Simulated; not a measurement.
# W_Ga (+1) in a 54-atom cell of GaN (F-43m), part 2 of 2

How does the lattice of GaN (F-43m) respond to W_Ga at charge +1, and which states lie at the filling edge? The model is a cell of 54 host atoms with 1 Ga taken out and 1 W put in.

Plane-wave PAW DFT, r2SCAN; relaxation and single points of a defect supercell at fixed charge in a uniform background.

So far: Set-up; Relaxation, r2SCAN.

### 2. Relaxation, r2SCAN (continued)

Level of this step: plane-wave PAW DFT, r2SCAN; relaxation of all atoms of a defect supercell at fixed charge in a uniform background; PAW set soft_1.

Relaxation path:

| step | energy less that of the first step (eV) | largest force component (eV/Å) |
| --- | --- | --- |
| 1 | 0.0000 | 1.8400 |
| 2 | -1.2478 | 0.9345 |
| 3 | -1.6899 | 0.0997 |
| 4 | -1.6922 | 0.0358 |
| 5 | -1.6925 | 0.0115 |

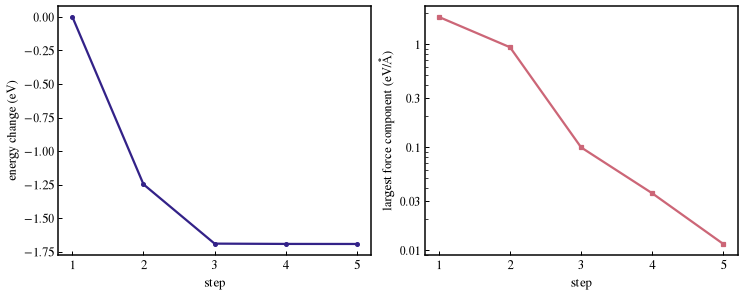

Energy and largest force along the relaxation.

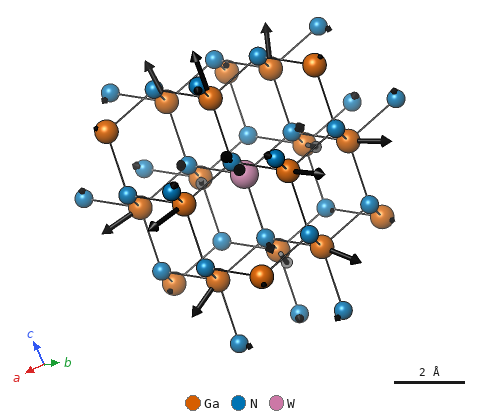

Displacements in the relaxation from the typed sites near the centre, exaggerated, the mean shift taken out; the longest in the cell stands for 0.05 Å.

The atoms that moved most (Å, from the sites as typed, ahead of the random displacement, the mean shift of all atoms taken out):

| atom | dx | dy | dz | length |
| --- | --- | --- | --- | --- |
| Ga53 | -0.016 | 0.031 | 0.031 | 0.047 |
| Ga31 | 0.031 | 0.031 | -0.016 | 0.047 |
| Ga23 | 0.031 | -0.016 | 0.031 | 0.047 |
| Ga29 | -0.026 | -0.018 | -0.026 | 0.040 |
| Ga17 | -0.018 | -0.026 | -0.025 | 0.040 |
| Ga33 | -0.025 | -0.026 | -0.017 | 0.040 |
| Ga25 | 0.014 | 0.024 | -0.028 | 0.039 |
| Ga47 | -0.028 | 0.024 | 0.014 | 0.039 |

The largest force component ends at 0.0115 eV/Å, within the tolerance of 0.02 eV/Å. The energy fell by 1.69 eV, counted from the randomly displaced start.

Neighbours of W35 at the end:

| atom | distance (Å) |
| --- | --- |
| N36 | 1.959 |
| N30 | 1.967 |
| N18 | 1.968 |
| N34 | 1.968 |
| Ga31 | 3.207 |
| Ga53 | 3.208 |
| Ga23 | 3.208 |
| Ga25 | 3.216 |
| Ga13 | 3.216 |
| Ga47 | 3.216 |
| Ga51 | 3.217 |
| Ga5 | 3.217 |
| Ga21 | 3.217 |
| Ga29 | 3.234 |
| Ga33 | 3.234 |
| Ga17 | 3.234 |

### 3. Single point on the relaxed structure

This run also reports how far each state near the gap is spread.

Input file qp1.point/input.yaml:

```yaml
crystal:
  checkpoint: "../qp1.relax_smeared.run"
  host: checkpoint
total_charge: 1
basis:
  ecutwfc: 500
  xc_grid: 2
hamiltonian:
  xc: r2scan
  pseudopotentials: { kind: paw, paw: { folder: soft_1 } }
kpoints:
  mp_grid: { grid: [2, 2, 2], shift: [0.5, 0.5, 0.5] }
scf:
  occupations: { method: fermi_dirac, width: 0.01 }
  max_iter: 100
output:
  forces: true
  eigenvalues: true
  charged_corrections:
    epsilon: 6.0
    static_epsilon: 10.56
    defect_position: [0.333333, 0.666667, 0.666667]
  eigenstates: { localisation: true }
  populations: true
checkpoint:
  read: "../qp1.relax_smeared.run"
  write: "../qp1.point.run"
  compress: false
  write_wavefunctions: false
  write_every: 100000
```

The run is started by

```bash
dft run input.yaml --threads 4 --pin off --max-ram 15073MiB --backend cpu --events-out ev --progress --plain --runs-dir out
```

Numbers of over 12 decimals in the logs are rounded to 6 here.

The log of the run:

```text
[...]
crystal.checkpoint: the structure is that of <dir>, a `relax` run, at its step 5: its result, under r2scan at a charge of 1 e; 54 atoms read, 0 with a starting moment; crystal.structure_sha256 for this input is
[...]
Crystal: 54 atoms, lattice volume = 614.353 Å³
Basis set: ecut = 500 eV, 15593 PW (Γ), exchange–correlation on 144×144×144 points (8 copies of the dense FFT grid, shifted against one another)
Bands: 297, of which v1, the nominal top of the filled ones, is band 243 counted from 1 (242 counted from 0)
Symmetry: 1 space group operations
[...]
k-points: 4 of 8 (time reversal used)
[...]
Stability of the state it starts from, as read at its close in the unpolarized treatment: not read negative (Ritz values of 1 − χ₀K, real part plus size of imaginary part, from 0.97 to 1.2, by its mixing steps under no symmetry)
[...]
SCF iter   1: F=—  HF=-119377.731503 eV  |F-HF|=—  |Δ(HF+E_count)|=         —  Δρ=1.14e-6  dr2=1.49e-8  dr2_τ=1.77e-9  ethr=9.68e-12  ⟨swp⟩=3.8  Hψ=2935  notcnv=0
[...]
SCF iter   2: F=-119377.731503 eV  HF=-119377.731503 eV  |F-HF|=5.68e-8  |Δ(HF+E_count)|=   2.69e-9  Δρ=1.83e-6  dr2=6.26e-8  dr2_τ=4.97e-9  ethr=3.06e-12  ⟨swp⟩=3.0  Hψ=3146  notcnv=0
SCF 1 converged in 2 iterations: F = -119377.731503 eV  dr2 = 6.26e-8
[...]
SCF converged after 2 iterations
Free energy (F): -119377.731503 eV
[...]
Internal energy: -119377.719397 eV  (E = F + TS)
E sigma→0 (E₀):  -119377.725450 eV
Entropy (-TS):   -0.012106 eV (-0.224 meV/atom)
Fermi energy:    12.487253 eV
[...]
--- Forces (eV/Å), atoms counted from 1 ---
  atom   1  Ga    -0.00012423    -0.00038862     0.00001470
  atom   2  N     -0.00048127     0.00129930    -0.00087719
  [... 15 atoms left out ...]
  atom  18  N      0.00484536     0.00025632    -0.00032009
  [... 2 atoms left out ...]
  atom  21  Ga    -0.00006474    -0.00206857     0.00019995
  [... 7 atoms left out ...]
  atom  29  Ga     0.00364547    -0.00039127     0.00180254
  atom  30  N     -0.00102131     0.00546411    -0.00462849
  [... 2 atoms left out ...]
  atom  33  Ga     0.00054886     0.00044375    -0.00014905
  atom  34  N     -0.00268783     0.00042428     0.00219090
  atom  35  W      0.01009651     0.00531765     0.01163951
  atom  36  N     -0.00702006    -0.00918103    -0.00920610
  [... 10 atoms left out ...]
  atom  47  Ga     0.00131587    -0.00225052    -0.00056025
  [... 3 atoms left out ...]
  atom  51  Ga    -0.00065568     0.00107600    -0.00119741
  [... 3 atoms left out ...]
  max |Σ_I F_I| component: 7.22e-3 eV/Å
--- Charged-cell corrections in eV (Makov–Payne, q = +1.000 e, ε = 6.000 of the electrons, 10.560 with the ions) ---
[...]
E_corr1          = +0.407697  (monopole, q²α_M/2εL)
  F Makov-Payne    = n/a  (the rows are of the electrons' constant alone; dft place-levels tells what screens the charge)
[...]
--- Band table (eV) ---
[...]
[... further k-points left out ...]
--- Löwdin populations: 54 sites ---
  site symbol       q [e]
     0     Ga     12.1504
     1      N      5.7972
  [... 15 atoms left out ...]
    17      N      5.7143
  [... 2 atoms left out ...]
    20     Ga     12.1780
  [... 7 atoms left out ...]
    28     Ga     12.1724
    29      N      5.7142
  [... 2 atoms left out ...]
    32     Ga     12.1724
    33      N      5.7143
    34      W     12.7720
    35      N      5.7202
  [... 10 atoms left out ...]
    46     Ga     12.1780
  [... 3 atoms left out ...]
    50     Ga     12.1780
  [... 3 atoms left out ...]
  spilling = 0.001704 (of n_electrons = 486.000000)
```

Run time: 41 s. Hardware: 4 threads of Arm Neoverse V2, shared host; peak memory 4.4 GiB.

States next to the filling edge at the first k-point, on the run's own zero (eigenstates.tsv). The participation number counts the atoms that a state is spread over, of 54; bands count from 0.

| spin | band | energy (eV) | occupation | participation | largest share on | share |
| --- | --- | --- | --- | --- | --- | --- |
| both | 238 | 9.107 | 2.00 | 33.9 | N38 | 0.04 |
| both | 239 | 9.107 | 2.00 | 33.9 | N38 | 0.04 |
| both | 240 | 9.568 | 2.00 | 29.2 | N2 | 0.05 |
| both | 241 | 9.568 | 2.00 | 29.2 | N40 | 0.05 |
| both | 242 | 12.449 | 1.96 | 3.2 | W35 | 0.55 |
| both | 243 | 12.450 | 1.96 | 3.2 | W35 | 0.55 |
| both | 244 | 12.512 | 0.16 | 53.2 | W35 | 0.03 |
| both | 245 | 13.623 | 0.00 | 9.8 | W35 | 0.28 |
| both | 246 | 13.820 | 0.00 | 8.9 | W35 | 0.30 |
| both | 247 | 13.821 | 0.00 | 8.9 | W35 | 0.30 |
| both | 248 | 14.352 | 0.00 | 51.5 | N36 | 0.03 |

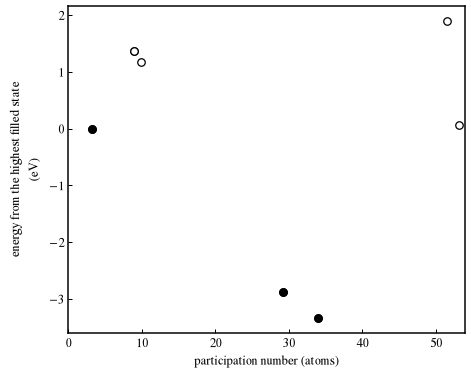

States next to the filling edge at the first k-point: energy against spread. Filled marks are occupied, open marks empty.

Löwdin populations of the atoms near the centre, and their excess over far atoms of the same element, which can also hold differences between inequivalent host sites (the log counts sites from 0):

| atom | distance from the centre (Å) | electrons | excess |
| --- | --- | --- | --- |
| W35 | 0.02 | 12.772 | - |
| N34 | 1.95 | 5.714 | -0.081 |
| N30 | 1.96 | 5.714 | -0.081 |
| N18 | 1.97 | 5.714 | -0.081 |
| N36 | 1.98 | 5.720 | -0.075 |
| Ga51 | 3.21 | 12.178 | 0.028 |
| Ga21 | 3.21 | 12.178 | 0.028 |
| Ga47 | 3.21 | 12.178 | 0.028 |

From the caveats of place-levels on the r2SCAN run of this state at a 2×2×2 shifted mesh, each cut to its opening words:

- charge +1: its alignment with the host at atomic sites is doubtful: the mean over the far sites moves by -0.1008 eV from their farther parts to their nearer, more than [...]

### 4. Outcome

| Quantity | Value |
| --- | --- |
| charge | +1 |
| total moment | none, the run has no spin polarisation |
| energy over the lowest state of this charge, uncorrected | 0.81 eV |
| energy gained in the first finished relaxation of this state as set up | 1.69 eV, from the randomly displaced start |
| largest displacement from the ideal sites | 0.05 Å |
| neighbours of W35 | N 1.96, N 1.97, N 1.97, N 1.97, Ga 3.21, Ga 3.21, Ga 3.21, Ga 3.22, Ga 3.22, Ga 3.22, Ga 3.22, Ga 3.22, Ga 3.22, Ga 3.23 Å |
| correction by place-levels, image charge and alignment (r2SCAN) | 0.48 eV |
| move of W35 off its site | 0.02 Å |
| states at the filling edge | filled in part |

At charge +1 the cell relaxes by 1.69 eV from its start (a figure that depends in part on that start) in its first finished relaxation; after the last one (r2SCAN) atoms stand up to 0.05 Å from the ideal sites. place-levels (r2SCAN) holds charge +1 at 2 μB (lowest) and 0 μB (0.81 eV over the lowest), and puts (+2/+1) at 1.40 eV and (+1/0) at 2.25 eV (with band filling) above the valence top, with a gap of 2.17 eV. Another run of this charge, with another spin or start, lies 0.81 eV lower under r2SCAN at a 2×2×2 shifted mesh, so this is not the ground state. The energy fell by 1.693 eV from the randomly displaced start; against the sites as typed, Ga53 ends farthest off, by 0.05 Å, once the mean shift is taken out. Under r2SCAN at a 2×2×2 shifted mesh, some levels at the filling edge are filled in part, under a smearing of 0.01 eV. Fixed occupations did not converge here, and a width of 0.01 eV did. Keep in mind: r2SCAN makes the gap too small and tends to spread out bound carriers; spin–orbit coupling, which can matter with heavy atoms, is left out.

[Logs are printed without paths, hosts, clocks, repeated set-up lines and the standing remarks that a program may print on its own settings, such as how far it seeks lower states.]

[Hosts, paths, dates, database ids (printed as entryN), source tags and the programs' standing remarks are cut or masked in the printed files.]

[A defect's name tells the site on which it was built; relaxed atoms can leave that site.]

[For some hosts the program warned that the k-mesh of the response run may be too coarse for force constants and the static dielectric constant; such warnings are not shown here.]
